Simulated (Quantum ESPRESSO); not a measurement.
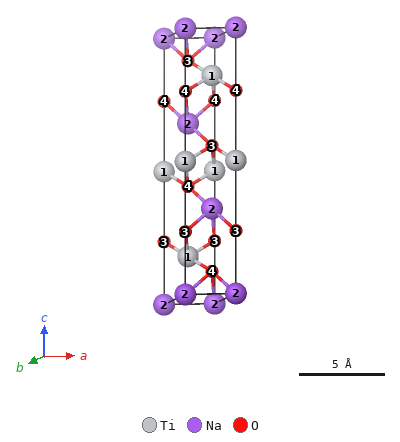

Figure 1. The structure (ball-and-stick view of the cell 3 times as large as that of the calculation, set on its symmetry axes, seen at an oblique angle; atoms are numbered from 1 in the order of the input). An atom can appear more than once, as a periodic image. Near neighbours in the periodic cell (some may lie outside the picture): Ti has 6 O at 2.07 Å; Na has 6 O at 2.35 Å; O has 3 Na at 2.35 Å and 3 Ti at 2.07 Å.

## Run report: NaTiO₂, band-structure run

The run: band-structure run of NaTiO₂ (4 atoms in the cell). Method and program: Kohn-Sham DFT of a periodic cell, r2SCAN, SG15 PBE 1.2, no spin polarisation (Quantum ESPRESSO 7.5).

The structure derives from a Materials Project entry.

### Input file
```
&CONTROL
  calculation = 'scf'
  prefix = 'pwscf'
  outdir = './tmp'
  pseudo_dir = './pseudo'
  tprnfor = .true.
  tstress = .true.
  disk_io = 'low'
/
&SYSTEM
  ibrav = 0
  celldm(1) = 8
  nat = 4
  ntyp = 3
  ecutwfc = 88
  nbnd = 24
  input_dft = 'r2scan'
  occupations = 'smearing'
  smearing = 'fd'
  degauss = 0.00367493
  nosym = .true.
/
&ELECTRONS
  conv_thr = 1d-08
  electron_maxstep = 120
  mixing_beta = 0.5
/
ATOMIC_SPECIES
Ti    47.8670 Ti_ONCV_PBE-1.2.upf
Na    22.9898 Na_ONCV_PBE-1.2.upf
O     15.9990 O_ONCV_PBE-1.2.upf
CELL_PARAMETERS alat
  0.3558806527754   0.2054677906754   1.2753396637647
 -0.3558806527754   0.2054677906754   1.2753396637647
  0.0000000000000  -0.4109355813508   1.2753396637647
ATOMIC_POSITIONS crystal
Ti     0.5000000000    0.5000000000    0.5000000000
Na     0.0000000000    0.0000000000    0.0000000000
O      0.2361963900    0.2361963900    0.2361963900
O      0.7638036100    0.7638036100    0.7638036100
K_POINTS automatic
6 6 6 0 0 0
```

### File bands.in
```
&CONTROL
  calculation = 'bands'
  prefix = 'pwscf'
  outdir = './tmp'
  pseudo_dir = './pseudo'
  disk_io = 'low'
  verbosity = 'high'
/
&SYSTEM
  ibrav = 0
  celldm(1) = 8
  nat = 4
  ntyp = 3
  ecutwfc = 88
  nbnd = 24
  input_dft = 'r2scan'
  occupations = 'smearing'
  smearing = 'fd'
  degauss = 0.00367493
  nosym = .true.
/
&ELECTRONS
  conv_thr = 1d-08
  electron_maxstep = 120
  mixing_beta = 0.5
  diago_full_acc = .true.
  startingwfc = 'random'
/
ATOMIC_SPECIES
Ti    47.8670 Ti_ONCV_PBE-1.2.upf
Na    22.9898 Na_ONCV_PBE-1.2.upf
O     15.9990 O_ONCV_PBE-1.2.upf
CELL_PARAMETERS alat
  0.3558806527754   0.2054677906754   1.2753396637647
 -0.3558806527754   0.2054677906754   1.2753396637647
  0.0000000000000  -0.4109355813508   1.2753396637647
ATOMIC_POSITIONS crystal
Ti     0.5000000000    0.5000000000    0.5000000000
Na     0.0000000000    0.0000000000    0.0000000000
O      0.2361963900    0.2361963900    0.2361963900
O      0.7638036100    0.7638036100    0.7638036100
K_POINTS crystal
60
 0.0000000000  0.0000000000  0.0000000000 1
 0.0625000000  0.0000000000  0.0000000000 1
 0.1250000000  0.0000000000  0.0000000000 1
 0.1875000000  0.0000000000  0.0000000000 1
 0.2500000000  0.0000000000  0.0000000000 1
 0.3125000000  0.0000000000  0.0000000000 1
 0.3750000000  0.0000000000  0.0000000000 1
 0.4375000000  0.0000000000  0.0000000000 1
 0.5000000000  0.0000000000  0.0000000000 1
 0.5000000000  0.0367941174 -0.0367941174 1
 0.5000000000  0.0735882348 -0.0735882348 1
 0.5000000000  0.1103823523 -0.1103823523 1
 0.5000000000  0.1471764697 -0.1471764697 1
 0.5000000000  0.1839705871 -0.1839705871 1
 0.8160294129  0.5000000000  0.1839705871 1
 0.7844264716  0.5000000000  0.2155735284 1
 0.7528235303  0.5000000000  0.2471764697 1
 0.7212205890  0.5000000000  0.2787794110 1
 0.6896176477  0.5000000000  0.3103823523 1
 0.6580147064  0.5000000000  0.3419852936 1
 0.6264117652  0.5000000000  0.3735882348 1
 0.5948088239  0.5000000000  0.4051911761 1
 0.5632058826  0.5000000000  0.4367941174 1
 0.5316029413  0.5000000000  0.4683970587 1
 0.5000000000  0.5000000000  0.5000000000 1
 0.3750000000  0.3750000000  0.3750000000 1
 0.2500000000  0.2500000000  0.2500000000 1
 0.1250000000  0.1250000000  0.1250000000 1
 0.0000000000  0.0000000000  0.0000000000 1
 0.0310895721  0.0000000000 -0.0310895721 1
 0.0621791443  0.0000000000 -0.0621791443 1
 0.0932687164  0.0000000000 -0.0932687164 1
 0.1243582886  0.0000000000 -0.1243582886 1
 0.1554478607  0.0000000000 -0.1554478607 1
 0.1865374328  0.0000000000 -0.1865374328 1
 0.2176270050  0.0000000000 -0.2176270050 1
 0.2487165771  0.0000000000 -0.2487165771 1
 0.2798061493  0.0000000000 -0.2798061493 1
 0.3108957214  0.0000000000 -0.3108957214 1
 0.3419852936  0.0000000000 -0.3419852936 1
 0.6580147064  0.3419852936  0.0000000000 1
 0.6185110298  0.3814889702  0.0000000000 1
 0.5790073532  0.4209926468  0.0000000000 1
 0.5395036766  0.4604963234  0.0000000000 1
 0.5000000000  0.5000000000  0.0000000000 1
 0.6580147064  0.6580147064  0.1839705871 1
 0.6422132358  0.6422132358  0.2155735284 1
 0.6264117652  0.6264117652  0.2471764697 1
 0.6106102945  0.6106102945  0.2787794110 1
 0.5948088239  0.5948088239  0.3103823523 1
 0.5790073532  0.5790073532  0.3419852936 1
 0.5632058826  0.5632058826  0.3735882348 1
 0.5474044119  0.5474044119  0.4051911761 1
 0.5316029413  0.5316029413  0.4367941174 1
 0.5158014706  0.5158014706  0.4683970587 1
 0.5000000000  0.5000000000  0.5000000000 1
 0.5000000000  0.0000000000  0.0000000000 1
 0.6053431376  0.1139950979  0.1139950979 1
 0.7106862753  0.2279901957  0.2279901957 1
 0.8160294129  0.3419852936  0.3419852936 1
```

Launch command:
```bash
OMP_NUM_THREADS=1 mpirun -n 2 pw.x -nk 2 -in pw.in > pw.out
OMP_NUM_THREADS=1 mpirun -n 2 pw.x -nk 2 -in bands.in > bands.out
```

### The program's output
```
This program is part of the open-source Quantum ESPRESSO suite
     for quantum simulation of materials; please cite
         "P. Giannozzi et al., J. Phys.:Condens. Matter 21 395502 (2009);
         "P. Giannozzi et al., J. Phys.:Condens. Matter 29 465901 (2017);
         "P. Giannozzi et al., J. Chem. Phys. 152 154105 (2020);
          URL
     in publications or presentations arising from this work. More details at

     IMPORTANT: XC functional enforced from input :
     Exchange-correlation= R2SCAN
                           (   0   0   0   0   0 497 498)
     Any further DFT definition will be discarded
     Please, verify this is what you really want

     K-points division:     npool     =       2
     Subspace diagonalization in iterative solution of the eigenvalue problem:
     a serial algorithm will be used

     G-vector sticks info
     --------------------
     sticks:   dense  smooth     PW     G-vecs:    dense   smooth      PW
     Sum        1633    1633    515                31831    31831    5577

     Using Slab Decomposition

     bravais-lattice index     =            0
     lattice parameter (alat)  =       8.0000  a.u.
     unit-cell volume          =     286.4806 (a.u.)^3
     number of atoms/cell      =            4
     number of atomic types    =            3
     number of electrons       =        33.00
     number of Kohn-Sham states=           24
     kinetic-energy cutoff     =      88.0000  Ry
     charge density cutoff     =     352.0000  Ry
     scf convergence threshold =      1.0E-08
     mixing beta               =       0.5000
     number of iterations used =            8  plain     mixing
     Exchange-correlation= R2SCAN
                           (   0   0   0   0   0 497 498)

     celldm(1)=   8.000000  celldm(2)=   0.000000  celldm(3)=   0.000000
     celldm(4)=   0.000000  celldm(5)=   0.000000  celldm(6)=   0.000000

     crystal axes: (cart. coord. in units of alat)
               a(1) = (   0.355881   0.205468   1.275340 )
               a(2) = (  -0.355881   0.205468   1.275340 )
               a(3) = (   0.000000  -0.410936   1.275340 )

     reciprocal axes: (cart. coord. in units 2 pi/alat)
               b(1) = (  1.404965  0.811157  0.261368 )
               b(2) = ( -1.404965  0.811157  0.261368 )
               b(3) = (  0.000000 -1.622314  0.261368 )

     PseudoPot. # 1 for Ti read from file:
     Ti_ONCV_PBE-1.2.upf
     Pseudo is Norm-conserving, Zval = 12.0
     Generated using ONCVPSP code by D. R. Hamann
     Using radial grid of  602 points,  6 beta functions with:
                l(1) =   0
                l(2) =   0
                l(3) =   1
                l(4) =   1
                l(5) =   2
                l(6) =   2

     PseudoPot. # 2 for Na read from file:
     Na_ONCV_PBE-1.2.upf
     Pseudo is Norm-conserving, Zval =  9.0
     Generated using ONCVPSP code by D. R. Hamann
     Using radial grid of  602 points,  4 beta functions with:
                l(1) =   0
                l(2) =   0
                l(3) =   1
                l(4) =   1

     PseudoPot. # 3 for O  read from file:
     O_ONCV_PBE-1.2.upf
     Pseudo is Norm-conserving, Zval =  6.0
     Generated using ONCVPSP code by D. R. Hamann
     Using radial grid of  602 points,  4 beta functions with:
                l(1) =   0
                l(2) =   0
                l(3) =   1
                l(4) =   1

     atomic species   valence    mass     pseudopotential
     Ti               12.00    47.86700     Ti( 1.00)
     Na                9.00    22.98980     Na( 1.00)
     O                 6.00    15.99900     O ( 1.00)

     No symmetry found

   Cartesian axes

     site n.     atom                  positions (alat units)
         1        Ti     tau(   1) = (   0.0000000   0.0000000   1.9130095  )
         2        Na     tau(   2) = (   0.0000000   0.0000000   0.0000000  )
         3        O      tau(   3) = (  -0.0000000  -0.0000000   0.9036919  )
         4        O      tau(   4) = (  -0.0000000   0.0000000   2.9223271  )

     number of k points=   112  Fermi-Dirac smearing, width (Ry)=  0.0037

     Number of k-points >= 100: set verbosity='high' to print them.

     Dense  grid:    31831 G-vectors     FFT dimensions: (  64,  64,  64)

     WARNING: libxc functional with ID  497 depends
      on external parameters: check the user_guide of
      QE if you need to modify them or to check their
      default values.

     WARNING: libxc functional with ID  498 depends
      on external parameters: check the user_guide of
      QE if you need to modify them or to check their
      default values.

     Initial potential from superposition of free atoms

     starting charge      32.7517, renormalised to      33.0000
     Starting wfcs are random

     Self-consistent Calculation

     iteration #  1     ecut=    88.00 Ry     beta= 0.50
     Davidson diagonalization with overlap
     ethr =  1.00E-02,  avg # of iterations = 10.0

     total energy              =    -264.68513438 Ry
     estimated scf accuracy    <      62.60704165 Ry

     iteration #  2     ecut=    88.00 Ry     beta= 0.50
     Davidson diagonalization with overlap
     ethr =  1.00E-02,  avg # of iterations =  1.7

     total energy              =    -264.70119643 Ry
     estimated scf accuracy    <      10.92235838 Ry

     iteration #  3     ecut=    88.00 Ry     beta= 0.50
     Davidson diagonalization with overlap
     ethr =  1.00E-02,  avg # of iterations =  1.8

     total energy              =    -264.92198904 Ry
     estimated scf accuracy    <       9.10210418 Ry

     iteration #  4     ecut=    88.00 Ry     beta= 0.50
     Davidson diagonalization with overlap
     ethr =  1.00E-02,  avg # of iterations =  1.1

     total energy              =    -265.08067338 Ry
     estimated scf accuracy    <       0.13907551 Ry

     iteration #  5     ecut=    88.00 Ry     beta= 0.50
     Davidson diagonalization with overlap
     ethr =  4.21E-04,  avg # of iterations =  2.0

     total energy              =    -265.08671695 Ry
     estimated scf accuracy    <       0.00478353 Ry

     iteration #  6     ecut=    88.00 Ry     beta= 0.50
     Davidson diagonalization with overlap
     ethr =  1.45E-05,  avg # of iterations =  3.2

     total energy              =    -265.08662784 Ry
     estimated scf accuracy    <       0.01098691 Ry

     iteration #  7     ecut=    88.00 Ry     beta= 0.50
     Davidson diagonalization with overlap
     ethr =  1.45E-05,  avg # of iterations =  1.5

     total energy              =    -265.08692774 Ry
     estimated scf accuracy    <       0.00039768 Ry

     iteration #  8     ecut=    88.00 Ry     beta= 0.50
     Davidson diagonalization with overlap
     ethr =  1.21E-06,  avg # of iterations =  1.2

     total energy              =    -265.08693096 Ry
     estimated scf accuracy    <       0.00018908 Ry

     iteration #  9     ecut=    88.00 Ry     beta= 0.50
     Davidson diagonalization with overlap
     ethr =  5.73E-07,  avg # of iterations =  1.0

     total energy              =    -265.08693307 Ry
     estimated scf accuracy    <       0.00002047 Ry

     iteration # 10     ecut=    88.00 Ry     beta= 0.50
     Davidson diagonalization with overlap
     ethr =  6.20E-08,  avg # of iterations =  1.0

     total energy              =    -265.08693275 Ry
     estimated scf accuracy    <       0.00000776 Ry

     iteration # 11     ecut=    88.00 Ry     beta= 0.50
     Davidson diagonalization with overlap
     ethr =  2.35E-08,  avg # of iterations =  1.6

     total energy              =    -265.08693304 Ry
     estimated scf accuracy    <       0.00000062 Ry

     iteration # 12     ecut=    88.00 Ry     beta= 0.50
     Davidson diagonalization with overlap
     ethr =  1.89E-09,  avg # of iterations =  1.1

     total energy              =    -265.08693305 Ry
     estimated scf accuracy    <       0.00000002 Ry

     iteration # 13     ecut=    88.00 Ry     beta= 0.50
     Davidson diagonalization with overlap
     ethr =  7.22E-11,  avg # of iterations =  1.6

     End of self-consistent calculation

     Number of k-points >= 100: set verbosity='high' to print the bands.

     the Fermi energy is    12.2529 ev

!    total energy              =    -265.08693305 Ry
     estimated scf accuracy    <          1.8E-09 Ry
     smearing contrib. (-TS)   =      -0.00207733 Ry
     internal energy E=F+TS    =    -265.08485573 Ry

     The total energy is F=E-TS. E is the sum of the following terms:
     one-electron contribution =     -95.34055767 Ry
     hartree contribution      =      62.51500742 Ry
     xc contribution           =     -41.45602120 Ry
     ewald contribution        =    -190.80328428 Ry

     convergence has been achieved in  13 iterations

     Forces acting on atoms (cartesian axes, Ry/au):

     atom    1 type  1   force =     0.00000003   -0.00000001   -0.00000042
     atom    2 type  2   force =     0.00000001    0.00000001   -0.00000020
     atom    3 type  3   force =    -0.00000027   -0.00000003   -0.00202282
     atom    4 type  3   force =     0.00000023    0.00000003    0.00202344

     Total force =     0.002861     Total SCF correction =     0.000017

     Computing stress (Cartesian axis) and pressure

          total   stress  (Ry/bohr**3)                   (kbar)     P=      -19.46
  -0.00024558   0.00000000  -0.00000000          -36.13        0.00       -0.00
   0.00000000  -0.00024558  -0.00000000            0.00      -36.13       -0.00
  -0.00000000  -0.00000000   0.00009424           -0.00       -0.00       13.86

=------------------------------------------------------------------------------=
   JOB DONE.
=------------------------------------------------------------------------------=
```

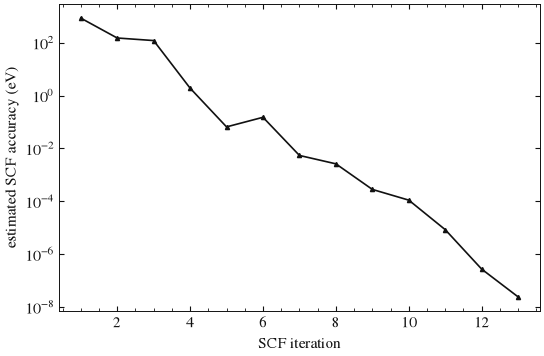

Figure 2. Convergence of the self-consistent field: estimated SCF accuracy against the iteration. The field takes 13 iterations in all.

### Summary

- outcome: converged
- space group (tolerance 0.01 Å): R-3m (166)
- electrons treated: 33
- free energy: −3606.6915 eV
- Fermi energy: 12.253 eV
- gap on the k-point mesh: none (metallic)
- pressure: −1.95 GPa
- largest force (length of the vector): 0.052 eV/Å
- hardware: 2 threads of Arm Neoverse V2, 24 GiB of memory available, shared host
- wall time: 13 min (CPU time 26 min)
- peak memory: 0.44 GiB

### Remarks

Further notes kept with the run: potentials made for another functional. Points of doubt noted for this run: coarse mesh; potentials made for another functional. The cell holds an odd number of electrons but the run has no spin polarisation, so a band is left half filled.
